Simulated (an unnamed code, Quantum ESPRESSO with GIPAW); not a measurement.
# Second-order quadrupolar lines: ¹¹B in B₆P

B₆P in the trigonal space group R3̄m. Shieldings were computed by the GIPAW method with PBEsol in Quantum ESPRESSO, after the atoms had been relaxed in the given cell. The field gradients at the nuclei come from a PBEsol calculation by the unnamed code on the same atoms. Shifts (zero: BF₃·OEt₂) follow from the shieldings by a line fitted to 5 measured values of other solids, which scatter about it by 1.9 ppm. ¹¹B has spin 3/2. Drawn is its central transition under fast spinning, to second order in the quadrupolar coupling, with 0.25 ppm of broadening; dotted lines mark the isotropic shifts.

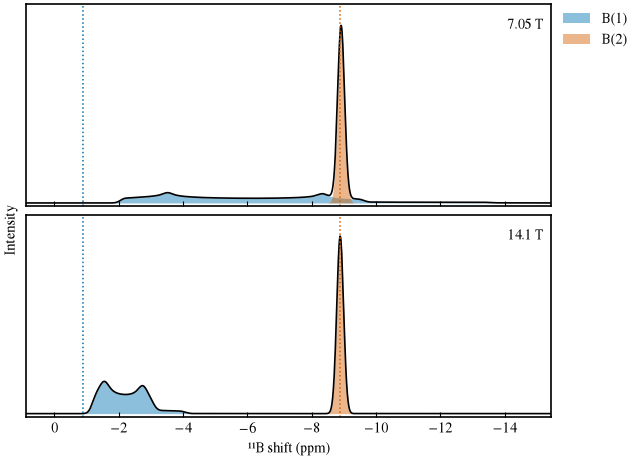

| site | neighbours | atoms in the computed cell | shift (ppm) | C_Q (MHz) | η |
| --- | --- | --- | --- | --- | --- |
| B(1) | six B at 1.74 to 1.87 Å | 6 | −0.9 | 1.37 | 0.20 |
| B(2) | one P and five B at 1.74 to 1.91 Å | 6 | −8.9 | 0.12 | 0.15 |

The steps and horns of the line aren't separate sites; they belong to crystallites turned differently against the field. The second-order effect pulls the line to the right of its isotropic position, the centre of gravity of B(1) by 5.2 ppm at 7.05 T and by 1.3 ppm at 14.1 T. In ppm it falls with the square of the field, so the width shrinks by the same factor, 4.0. B(1) has the larger coupling and therefore the broader line of the two.

Wall times in the study that this comes from, which may hold more runs than are used here (PBEsol, B6P, 14 atoms, k-mesh 6×6×6), on shared hosts:

| program | run | cutoff | hardware | wall time |
| --- | --- | --- | --- | --- |
| unnamed code | SCF and fields at the nuclei | 420 eV | 4 threads of Arm Neoverse V1 | 1.6 s |

Each time is that of one step. Some steps read the files of earlier runs, which need not all be listed here.

[This study's Quantum ESPRESSO runs used a patched development version (8.0dev).]
